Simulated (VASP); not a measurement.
# Where the states of Nb₃Sn lie

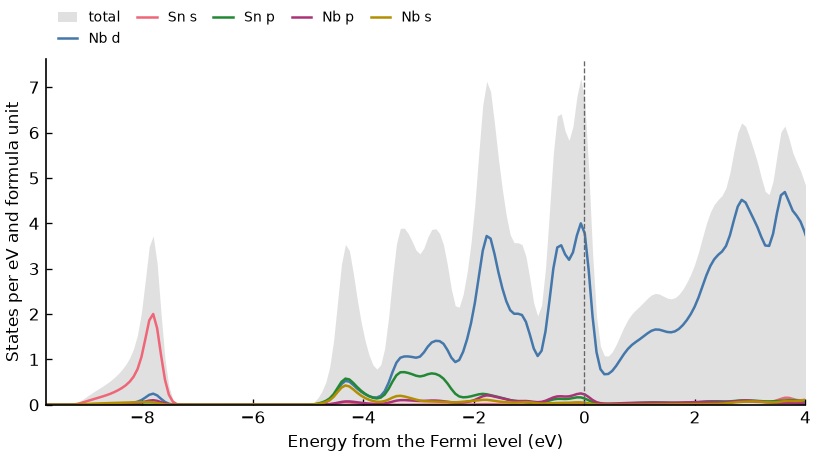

Nb₃Sn (space group Pm3̄n, No. 223), with a = 5.314 Å. A PBE calculation by VASP (8 × 8 × 8 k-points). The curves are smoothed (Gaussian, σ = 0.1 eV). Projections count the spheres around the atoms, so they don't add up to the total; percentages are shares of the projected part. Zero is the Fermi level.

At the Fermi level lie 6.7 states per eV and formula unit, mostly Nb d (90 %). That is read off the smoothed curve; the run's unsmoothed value, 12, hangs more on the mesh. The Fermi level lies at a peak of the curve, which within 1.5 eV falls to 2.0 below and 1.1 above. From the Fermi level filled states run without a break down to −4.8 eV; the lowest 1 eV of this range is a mix of Sn p (35 %), Nb d (32 %) and Nb s (25 %). The highest peak of filled states in the plot, at about −1.8 eV, is mainly Nb d (86 %).

The run has no spin–orbit coupling, which matters for Sn.

The run (VASP, SCF and DOS, PBE, Nb3Sn, 8 atoms, k-mesh 8×8×8, cutoff 400 eV) took 1.8 min on 4 MPI ranks of AMD EPYC 7R43 (Zen 3), shared host.
